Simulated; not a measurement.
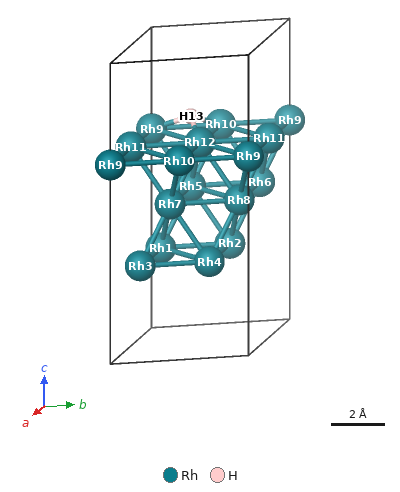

Fig. 1: The structure as given in the input (ball-and-stick view of the cell of the calculation, with the vacuum cut short, seen slightly off an axis; atoms are numbered from 1 in the order of the input). An atom can appear more than once, as a periodic image.

## Geometry relaxation of Rh12H (part 1 of 2)

- system: Rh12H (slab, 13 atoms in the cell)
- method: DFT PBE, scalar-relativistic, plane waves, PAW, PAW set soft_1, no spin polarisation

The structure derives from an entry of the Crystallography Open Database. The input holds or restrains some coordinates. Forces given for the steps count only the free coordinates. Figures and captions count atoms from 1; the log counts them from 0 in places.

### Input
```yaml
crystal:
  lattice:
    - [5.4165863251, 0.0, 0.0]
    - [-2.7082931626, 4.6909013593, 0.0]
    - [0.0, 0.0, 19.7966118206]
  atoms:
    - { symbol: Rh, position: [0.3333333333, 0.1666666667, 0.2020547777] }
    - { symbol: Rh, position: [0.3333333333, 0.6666666667, 0.2020547777] }
    - { symbol: Rh, position: [0.8333333333, 0.1666666667, 0.2020547777] }
    - { symbol: Rh, position: [0.8333333333, 0.6666666667, 0.2020547777] }
    - { symbol: Rh, position: [0.1666666667, 0.3333333333, 0.3106031918] }
    - { symbol: Rh, position: [0.1666666667, 0.8333333333, 0.3106031918] }
    - { symbol: Rh, position: [0.6666666667, 0.3333333333, 0.3106031918] }
    - { symbol: Rh, position: [0.6666666667, 0.8333333333, 0.3106031918] }
    - { symbol: Rh, position: [0.0, 0.0, 0.4190925142] }
    - { symbol: Rh, position: [0.0, 0.5, 0.4190925142] }
    - { symbol: Rh, position: [0.5, 0.0, 0.4190925142] }
    - { symbol: Rh, position: [0.5, 0.5, 0.4190925142] }
    - { symbol: H, position: [0.1666666667, 0.3333333333, 0.4504592897] }
basis:
  ecutwfc: 420
kpoints:
  mp_grid: { grid: [6, 6, 1] }
hamiltonian:
  xc: pbe
  pseudopotentials: { kind: paw, paw: { folder: soft_1 } }
scf:
  occupations: { method: gaussian, width: 0.1 }
output:
  forces: true
  eigenvalues: true
relax:
  adjacent_minimum: "off"
  f_tol: 0.025
  max_steps: 16
  constraints:
    - { sites: [0, 1, 2, 3, 4, 5, 6, 7, 8, 9, 10, 11] }
    - { sites: [12], fix: xy }
efield:
  axis: 3
  dipole_correction: true
  ramp_width: 0.04
```

Hardware: 4 threads of Arm Neoverse V2, 24 GiB of memory available, shared host.

Launched with:
```bash
dft run input.yaml --threads 4 --pin off --max-ram 12288MiB --backend cpu --events-out ev --progress --plain --runs-dir out
```

### Log
```
Engine: dft, aarch64-unknown-linux-gnu
Pseudopotentials: kind: paw
Pseudopotential: Rh, paw, valence charge 17, recommended cutoff 420 eV (normal), [file]
Pseudopotential: H, paw, valence charge 1, recommended cutoff 420 eV (normal), [file]
Functional definition: PBE
  parameter kappa = 0.804
  parameter beta = 0.06672455060314922
  exchange = pbe_x(kappa = kappa, mu = beta*pi^2/3)
  correlation = pbe_c(beta = beta)
Crystal: 13 atoms, lattice volume = 503.006 Å³
Basis set: ecut = 420 eV, 9733 PW (Γ), exchange–correlation on 80×80×270 points (8 copies of the dense FFT grid, shifted against one another)
Bands: 123, of which v1, the nominal top of the filled ones, is band 103 counted from 1 (102 counted from 0)
Symmetry: 6 space group operations
Space group: P3m1 (ITA 156), of the structure as read, at distance tolerance 8.0e-5 Å
k-points: 7 of 36 (time reversal used)
Non-local potential: Rh, projectors of the file, l = 0: 3, l = 1: 2, l = 2: 2, l = 3: 1
Non-local potential: H, projectors of the file, l = 0: 2, l = 1: 1
PAW form: soft (Blöchl's): semilocal exchange-correlation on the pseudo side does not see the compensation charge
PAW one-centre angular grid: Rh, 590 points (default); XC on 64 Gauss nodes
PAW one-centre angular grid: H, 110 points (default); XC on 64 Gauss nodes
Initial density: superposition of atomic densities (neutral atoms: chi_scale 0, normalization atom)
Initial wavefunctions: pseudopotential atomic-orbital guess
Functional: x = pbe(κ = 0.804, μ = 0.2195149727645171), c = pbe(β = 0.06672455060314922)
SCF iter   1: F=—  HF=-76850.386504 eV  |F-HF|=—  |Δ(HF+E_count)|=         —  Δρ=5.93e-2  dr2=2.06e1  ethr=3.10e-3  p=-0.000 e·Å  D=-8.97e-6 V/Å  ΔV_dip=0.00 eV  dr2_dipole=7.19e-1  V_vac-E_F(+/−)=5.74/5.74 eV  ⟨swp⟩=7.9  Hψ=3675  notcnv=0  defer=6
efield: sawtooth ramp at fractional position 0.8063 (placed from the atoms, in the widest stretch of the axis that holds none; the zero of the levels goes with the place), width 0.0400; the density the first Hamiltonian is built on has a dipole p = -0.000 e·Å; the dipole correction subtracts the counter field D = -8.97e-6 V/Å, which shifts the + side's vacuum level by +0.00 eV against the − side's; the planar-averaged density in the ramp window peaks in size at 1.5e-5 e/Å³
preconditioner: auto → LDOS  [metal: Δε(μ)=0.054 eV  Ē_g=5.469 eV  σ=0.100 eV  W_gap=0.30  n_scr=110 (ndim 8)  ℏωp=17.3 eV  f_vac=0.593  D(μ)=15.88/eV (n_scr^D=110)  β→1.0]
SCF iter   2: F=—  HF=-76854.405099 eV  |F-HF|=—  |Δ(HF+E_count)|=    4.02e0  Δρ=7.43e-2  dr2=3.47e1  ethr=3.10e-3  p=-0.030 e·Å  D=-1.09e-2 V/Å  ΔV_dip=0.22 eV  dr2_dipole=9.04e-1  V_vac-E_F(+/−)=5.23/5.02 eV  ⟨swp⟩=3.4  Hψ=2261  notcnv=0  defer=64
SCF iter   3: F=—  HF=-76845.167595 eV  |F-HF|=—  |Δ(HF+E_count)|=    9.24e0  Δρ=1.46e-2  dr2=1.20e0  ethr=3.10e-3  p=-0.012 e·Å  D=-4.34e-3 V/Å  ΔV_dip=0.09 eV  dr2_dipole=2.19e-2  V_vac-E_F(+/−)=5.34/5.25 eV  ⟨swp⟩=2.7  Hψ=1885  notcnv=0  defer=55
SCF iter   4: F=—  HF=-76844.838306 eV  |F-HF|=—  |Δ(HF+E_count)|=   3.29e-1  Δρ=2.31e-3  dr2=3.08e-2  ethr=5.87e-4  p=-0.006 e·Å  D=-2.24e-3 V/Å  ΔV_dip=0.04 eV  dr2_dipole=6.73e-4  V_vac-E_F(+/−)=5.19/5.15 eV  ⟨swp⟩=3.1  Hψ=2147  notcnv=0  defer=64
SCF iter   5: F=—  HF=-76844.834740 eV  |F-HF|=—  |Δ(HF+E_count)|=   3.57e-3  Δρ=7.49e-4  dr2=3.55e-3  ethr=1.50e-5  p=-0.004 e·Å  D=-1.57e-3 V/Å  ΔV_dip=0.03 eV  dr2_dipole=2.02e-5  V_vac-E_F(+/−)=5.17/5.14 eV  ⟨swp⟩=2.1  Hψ=1283  notcnv=0  defer=64
SCF iter   6: F=—  HF=-76844.835439 eV  |F-HF|=—  |Δ(HF+E_count)|=   6.99e-4  Δρ=2.35e-4  dr2=8.56e-4  ethr=1.73e-6  p=-0.004 e·Å  D=-1.43e-3 V/Å  ΔV_dip=0.03 eV  dr2_dipole=4.11e-5  V_vac-E_F(+/−)=5.14/5.11 eV  ⟨swp⟩=3.0  Hψ=1548  notcnv=0  defer=64
SCF iter   7: F=—  HF=-76844.835470 eV  |F-HF|=—  |Δ(HF+E_count)|=   3.10e-5  Δρ=1.31e-4  dr2=1.14e-4  ethr=4.18e-7  p=-0.003 e·Å  D=-1.25e-3 V/Å  ΔV_dip=0.02 eV  dr2_dipole=1.53e-7  V_vac-E_F(+/−)=5.12/5.10 eV  ⟨swp⟩=2.0  Hψ=1172  notcnv=0  defer=64
SCF iter   8: F=-76844.835479 eV  HF=-76844.835482 eV  |F-HF|=2.68e-6  |Δ(HF+E_count)|=   1.25e-5  Δρ=3.36e-5  dr2=1.12e-5  ethr=7.62e-9  p=-0.003 e·Å  D=-1.22e-3 V/Å  ΔV_dip=0.02 eV  dr2_dipole=6.53e-8  V_vac-E_F(+/−)=5.12/5.09 eV  ⟨swp⟩=13.0  Hψ=4526  notcnv=0
SCF 1 converged in 8 iterations: F = -76844.835479 eV  dr2 = 1.12e-5
  greatest PAW one-centre occupation: 1.000 electrons in one spin orbital (limit 2), on the Rh atom at site 7 (counted from 0), in its partial waves of l = 0
relax step   1: F+E_penalty+E_count = -76844.83547937 eV  Δ(F+E_penalty+E_count) = +0.000e0 eV  max|allowed force component| = 1.526e0 eV/Å  Δτ_max = 0.0000 Å  (8 SCF iters, dr2 threshold 1.56e-5 eV, accepted)
Initial density: handed on by an earlier stage of this run
Initial wavefunctions: those handed on with the density
iter 1 solved again at ethr=9.77e-5 eV; its pass at ethr=3.10e-3 eV (dr2=2.00e-1 eV) is discarded
SCF iter   1: F=—  HF=-76845.071265 eV  |F-HF|=—  |Δ(HF+E_count)|=         —  Δρ=4.15e-3  dr2=1.89e-1  ethr=9.77e-5  p=-0.003 e·Å  D=-1.22e-3 V/Å  ΔV_dip=0.02 eV  dr2_dipole=3.46e-2  V_vac-E_F(+/−)=5.11/5.09 eV  ⟨swp⟩=2.0  Hψ=2788  notcnv=0  defer=28
efield: sawtooth ramp at fractional position 0.8063 (handed on by an earlier solve), width 0.0400; the density the first Hamiltonian is built on has a dipole p = -0.003 e·Å; the dipole correction subtracts the counter field D = -1.22e-3 V/Å, which shifts the + side's vacuum level by +0.02 eV against the − side's; the planar-averaged density in the ramp window peaks in size at 1.5e-5 e/Å³
preconditioner: auto → LDOS  [metal: Δε(μ)=0.051 eV  Ē_g=5.205 eV  σ=0.100 eV  W_gap=0.28  n_scr=110 (ndim 8)  ℏωp=17.3 eV  f_vac=0.599  D(μ)=18.55/eV (n_scr^D=136)  β→1.0]
SCF iter   2: F=—  HF=-76845.070481 eV  |F-HF|=—  |Δ(HF+E_count)|=   7.84e-4  Δρ=2.43e-3  dr2=9.33e-2  ethr=9.24e-5  p=-0.011 e·Å  D=-3.86e-3 V/Å  ΔV_dip=0.08 eV  dr2_dipole=1.39e-2  V_vac-E_F(+/−)=5.16/5.08 eV  ⟨swp⟩=2.1  Hψ=1187  notcnv=0  defer=28
SCF iter   3: F=—  HF=-76845.064742 eV  |F-HF|=—  |Δ(HF+E_count)|=   5.74e-3  Δρ=9.54e-4  dr2=1.32e-2  ethr=4.55e-5  p=-0.005 e·Å  D=-1.96e-3 V/Å  ΔV_dip=0.04 eV  dr2_dipole=1.34e-3  V_vac-E_F(+/−)=5.12/5.08 eV  ⟨swp⟩=2.0  Hψ=1312  notcnv=0  defer=35
SCF iter   4: F=—  HF=-76845.063188 eV  |F-HF|=—  |Δ(HF+E_count)|=   1.55e-3  Δρ=2.42e-4  dr2=7.89e-4  ethr=6.42e-6  p=-0.007 e·Å  D=-2.35e-3 V/Å  ΔV_dip=0.05 eV  dr2_dipole=1.44e-4  V_vac-E_F(+/−)=5.13/5.08 eV  ⟨swp⟩=2.6  Hψ=1310  notcnv=0  defer=33
SCF iter   5: F=-76845.063142 eV  HF=-76845.063156 eV  |F-HF|=1.42e-5  |Δ(HF+E_count)|=   3.20e-5  Δρ=6.39e-5  dr2=3.60e-5  ethr=4.88e-8  p=-0.007 e·Å  D=-2.38e-3 V/Å  ΔV_dip=0.05 eV  dr2_dipole=2.31e-7  V_vac-E_F(+/−)=5.13/5.08 eV  ⟨swp⟩=12.0  Hψ=4276  notcnv=0
SCF 2 converged in 5 iterations: F = -76845.063142 eV  dr2 = 3.60e-5
  greatest PAW one-centre occupation: 1.000 electrons in one spin orbital (limit 2), on the Rh atom at site 4 (counted from 0), in its partial waves of l = 0
relax step   2: F+E_penalty+E_count = -76845.06314212 eV  Δ(F+E_penalty+E_count) = -2.277e-1 eV  max|allowed force component| = 7.668e-1 eV/Å  Δτ_max = 0.1950 Å  (5 SCF iters, dr2 threshold 1.00e-4 eV, accepted)
SCF iter   1: F=—  HF=-76845.134204 eV  |F-HF|=—  |Δ(HF+E_count)|=         —  Δρ=3.69e-3  dr2=1.87e-1  ethr=9.24e-4  p=-0.007 e·Å  D=-2.38e-3 V/Å  ΔV_dip=0.05 eV  dr2_dipole=3.78e-2  V_vac-E_F(+/−)=5.12/5.07 eV  ⟨swp⟩=3.9  Hψ=1896  notcnv=0  defer=26
efield: sawtooth ramp at fractional position 0.8063 (handed on by an earlier solve), width 0.0400; the density the first Hamiltonian is built on has a dipole p = -0.007 e·Å; the dipole correction subtracts the counter field D = -2.38e-3 V/Å, which shifts the + side's vacuum level by +0.05 eV against the − side's; the planar-averaged density in the ramp window peaks in size at 1.6e-5 e/Å³
preconditioner: auto → LDOS  [metal: Δε(μ)=0.054 eV  Ē_g=5.181 eV  σ=0.100 eV  W_gap=0.30  n_scr=110 (ndim 8)  ℏωp=17.3 eV  f_vac=0.598  D(μ)=17.93/eV (n_scr^D=136)  β→1.0]
SCF iter   2: F=—  HF=-76845.132602 eV  |F-HF|=—  |Δ(HF+E_count)|=   1.60e-3  Δρ=2.15e-3  dr2=8.21e-2  ethr=9.11e-5  p=-0.014 e·Å  D=-4.87e-3 V/Å  ΔV_dip=0.10 eV  dr2_dipole=1.55e-2  V_vac-E_F(+/−)=5.16/5.06 eV  ⟨swp⟩=2.9  Hψ=1328  notcnv=0  defer=39
SCF iter   3: F=—  HF=-76845.127572 eV  |F-HF|=—  |Δ(HF+E_count)|=   5.03e-3  Δρ=7.97e-4  dr2=8.44e-3  ethr=4.00e-5  p=-0.010 e·Å  D=-3.62e-3 V/Å  ΔV_dip=0.07 eV  dr2_dipole=7.70e-4  V_vac-E_F(+/−)=5.14/5.07 eV  ⟨swp⟩=2.0  Hψ=1172  notcnv=0  defer=39
SCF iter   4: F=—  HF=-76845.127045 eV  |F-HF|=—  |Δ(HF+E_count)|=   5.27e-4  Δρ=1.76e-4  dr2=4.09e-4  ethr=4.12e-6  p=-0.011 e·Å  D=-3.96e-3 V/Å  ΔV_dip=0.08 eV  dr2_dipole=7.21e-5  V_vac-E_F(+/−)=5.14/5.07 eV  ⟨swp⟩=2.7  Hψ=1349  notcnv=0  defer=39
SCF iter   5: F=-76845.127057 eV  HF=-76845.127054 eV  |F-HF|=2.96e-6  |Δ(HF+E_count)|=   8.97e-6  Δρ=5.61e-5  dr2=1.86e-5  ethr=1.79e-8  p=-0.011 e·Å  D=-3.96e-3 V/Å  ΔV_dip=0.08 eV  dr2_dipole=4.76e-8  V_vac-E_F(+/−)=5.14/5.07 eV  ⟨swp⟩=11.9  Hψ=4291  notcnv=0
SCF 3 converged in 5 iterations: F = -76845.127057 eV  dr2 = 1.86e-5
relax step   3: F+E_penalty+E_count = -76845.12705683 eV  Δ(F+E_penalty+E_count) = -6.391e-2 eV  max|allowed force component| = 1.098e-1 eV/Å  Δτ_max = 0.1950 Å  (5 SCF iters, dr2 threshold 3.68e-5 eV, accepted)
SCF iter   1: F=—  HF=-76845.127885 eV  |F-HF|=—  |Δ(HF+E_count)|=         —  Δρ=4.91e-4  dr2=3.24e-3  ethr=1.89e-5  p=-0.011 e·Å  D=-3.96e-3 V/Å  ΔV_dip=0.08 eV  dr2_dipole=6.70e-4  V_vac-E_F(+/−)=5.14/5.07 eV  ⟨swp⟩=2.9  Hψ=1545  notcnv=0  defer=18
efield: sawtooth ramp at fractional position 0.8063 (handed on by an earlier solve), width 0.0400; the density the first Hamiltonian is built on has a dipole p = -0.011 e·Å; the dipole correction subtracts the counter field D = -3.96e-3 V/Å, which shifts the + side's vacuum level by +0.08 eV against the − side's; the planar-averaged density in the ramp window peaks in size at 1.5e-5 e/Å³
preconditioner: auto → LDOS  [metal: Δε(μ)=0.047 eV  Ē_g=5.189 eV  σ=0.100 eV  W_gap=0.26  n_scr=110 (ndim 8)  ℏωp=17.3 eV  f_vac=0.599  D(μ)=17.87/eV (n_scr^D=134)  β→1.0]
SCF iter   2: F=—  HF=-76845.127892 eV  |F-HF|=—  |Δ(HF+E_count)|=   6.99e-6  Δρ=3.00e-4  dr2=1.65e-3  ethr=1.58e-6  p=-0.010 e·Å  D=-3.58e-3 V/Å  ΔV_dip=0.07 eV  dr2_dipole=3.07e-4  V_vac-E_F(+/−)=5.14/5.07 eV  ⟨swp⟩=2.7  Hψ=1357  notcnv=0  defer=28
SCF iter   3: F=—  HF=-76845.127788 eV  |F-HF|=—  |Δ(HF+E_count)|=   1.04e-4  Δρ=1.11e-4  dr2=1.49e-4  ethr=8.04e-7  p=-0.010 e·Å  D=-3.73e-3 V/Å  ΔV_dip=0.07 eV  dr2_dipole=1.34e-5  V_vac-E_F(+/−)=5.14/5.07 eV  ⟨swp⟩=2.0  Hψ=1187  notcnv=0  defer=28
SCF iter   4: F=—  HF=-76845.128403 eV  |F-HF|=—  |Δ(HF+E_count)|=   6.15e-4  Δρ=2.13e-5  dr2=7.95e-6  ethr=7.25e-8  p=-0.010 e·Å  D=-3.70e-3 V/Å  ΔV_dip=0.07 eV  dr2_dipole=1.73e-6  V_vac-E_F(+/−)=5.14/5.07 eV  ⟨swp⟩=3.0  Hψ=1453  notcnv=0  defer=28
SCF iter   5: F=-76845.128403 eV  HF=-76845.128403 eV  |F-HF|=4.79e-7  |Δ(HF+E_count)|=   3.86e-7  Δρ=6.32e-6  dr2=2.02e-7  ethr=3.68e-10  p=-0.010 e·Å  D=-3.70e-3 V/Å  ΔV_dip=0.07 eV  dr2_dipole=6.23e-12  V_vac-E_F(+/−)=5.14/5.07 eV  ⟨swp⟩=9.9  Hψ=4015  notcnv=0
SCF 4 converged in 5 iterations: F = -76845.128403 eV  dr2 = 2.02e-7
relax step   4: F+E_penalty+E_count = -76845.12840347 eV  Δ(F+E_penalty+E_count) = -1.347e-3 eV  max|allowed force component| = 1.472e-2 eV/Å  Δτ_max = 0.0281 Å  (5 SCF iters, dr2 threshold 7.54e-7 eV, accepted)
iter 1 solved again at ethr=1.04e-10 eV; its pass at ethr=3.10e-3 eV (dr2=2.14e-7 eV) is discarded
SCF iter   1: F=—  HF=-76845.128428 eV  |F-HF|=—  |Δ(HF+E_count)|=         —  Δρ=6.48e-6  dr2=2.12e-7  ethr=1.04e-10  p=-0.010 e·Å  D=-3.70e-3 V/Å  ΔV_dip=0.07 eV  dr2_dipole=1.54e-9  V_vac-E_F(+/−)=5.14/5.07 eV  ⟨swp⟩=1.6  Hψ=2054  notcnv=0
efield: sawtooth ramp at fractional position 0.8063 (handed on by an earlier solve), width 0.0400; the density the first Hamiltonian is built on has a dipole p = -0.010 e·Å; the dipole correction subtracts the counter field D = -3.70e-3 V/Å, which shifts the + side's vacuum level by +0.07 eV against the − side's; the planar-averaged density in the ramp window peaks in size at 1.5e-5 e/Å³
preconditioner: auto → LDOS  [metal: Δε(μ)=0.048 eV  Ē_g=5.189 eV  σ=0.100 eV  W_gap=0.26  n_scr=110 (ndim 8)  ℏωp=17.3 eV  f_vac=0.599  D(μ)=17.88/eV (n_scr^D=134)  β→1.0]
SCF iter   2: F=—  HF=-76845.128404 eV  |F-HF|=—  |Δ(HF+E_count)|=   2.46e-5  Δρ=5.14e-6  dr2=3.39e-7  ethr=1.03e-10  p=-0.010 e·Å  D=-3.71e-3 V/Å  ΔV_dip=0.07 eV  dr2_dipole=2.82e-8  V_vac-E_F(+/−)=5.14/5.07 eV  ⟨swp⟩=2.9  Hψ=1668  notcnv=0
SCF iter   3: F=-76845.128404 eV  HF=-76845.128404 eV  |F-HF|=3.23e-9  |Δ(HF+E_count)|=   2.36e-8  Δρ=1.34e-6  dr2=2.37e-8  ethr=4.88e-11  p=-0.010 e·Å  D=-3.70e-3 V/Å  ΔV_dip=0.07 eV  dr2_dipole=2.78e-9  V_vac-E_F(+/−)=5.14/5.07 eV  ⟨swp⟩=7.0  Hψ=3452  notcnv=0
SCF 5 converged in 3 iterations: F = -76845.128404 eV  dr2 = 2.37e-8
relax step   5: F+E_penalty+E_count = -76845.12840358 eV  Δ(F+E_penalty+E_count) = -1.104e-7 eV  max|allowed force component| = 1.467e-2 eV/Å  Δτ_max = 0.0000 Å  (3 SCF iters, accepted)
```

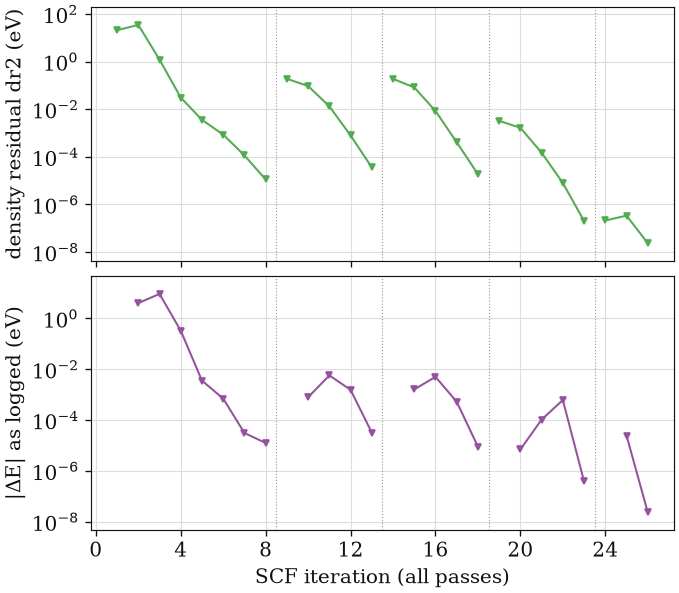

Fig. 2: Convergence of the self-consistent field: density residual dr2 and size of the energy change against the SCF iteration. The dotted lines part the SCF passes of the relaxation: geometry steps, rejected trials and re-solves on a re-selected basis. The 5 passes take 3 to 8 iterations each, 26 in all.

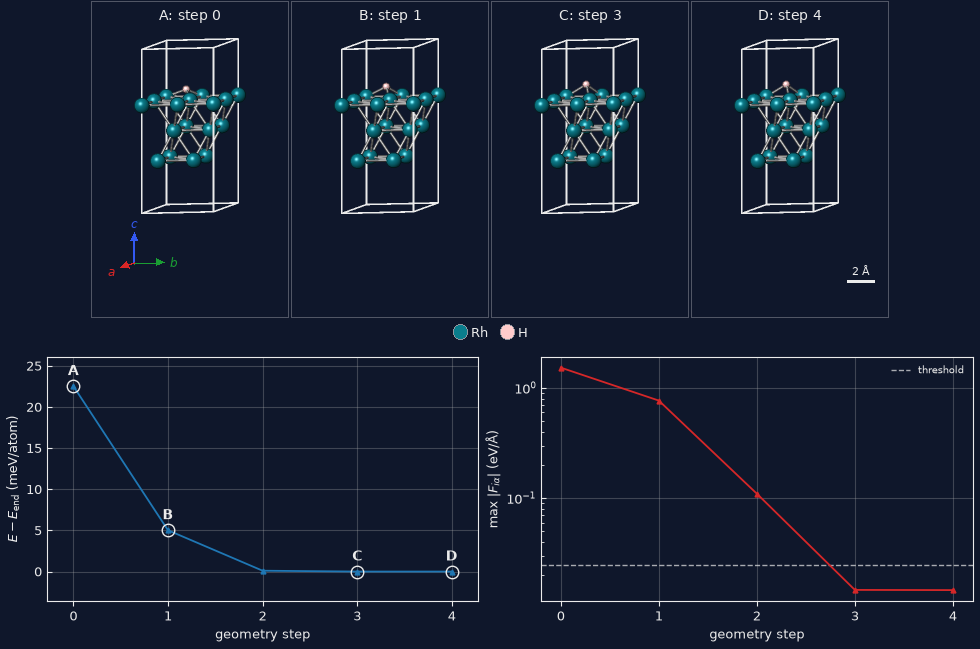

Fig. 3: Frames of the restrained relaxation (ball-and-stick view of the cell of the calculation, with the vacuum cut short, seen slightly off an axis) above the curves, on which the letters mark them (the first geometry is step 0 here and step 1 in the log).

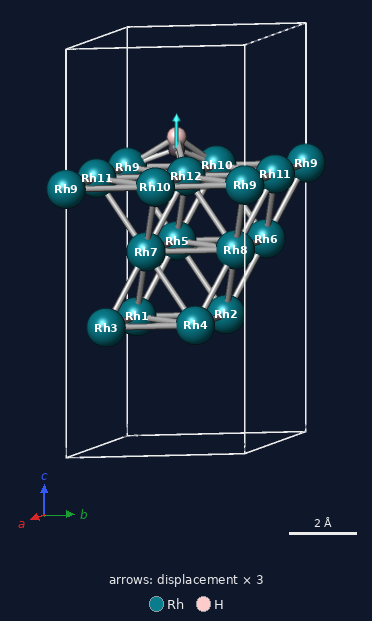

Fig. 4: Start (faint) and end (solid) with the displacements as teal arrows, magnified 3 times (ball-and-stick view of the cell of the calculation, with the vacuum cut short, seen slightly off an axis). The largest move is that of H13, 0.36 Å. Rh stays in place. The cell doesn't change. Among the contacts that change: Rh10–H13 1.682 → 1.847 Å. Among the angles that change: Rh9–H13–Rh10 107.2° → 94.3°. After 4 geometry steps the energy has fallen by 22.5 meV per atom. Largest force component: 1.5 eV/Å at the start, 0.015 eV/Å at the end. (Atoms are counted from 1 in the order of the input.)
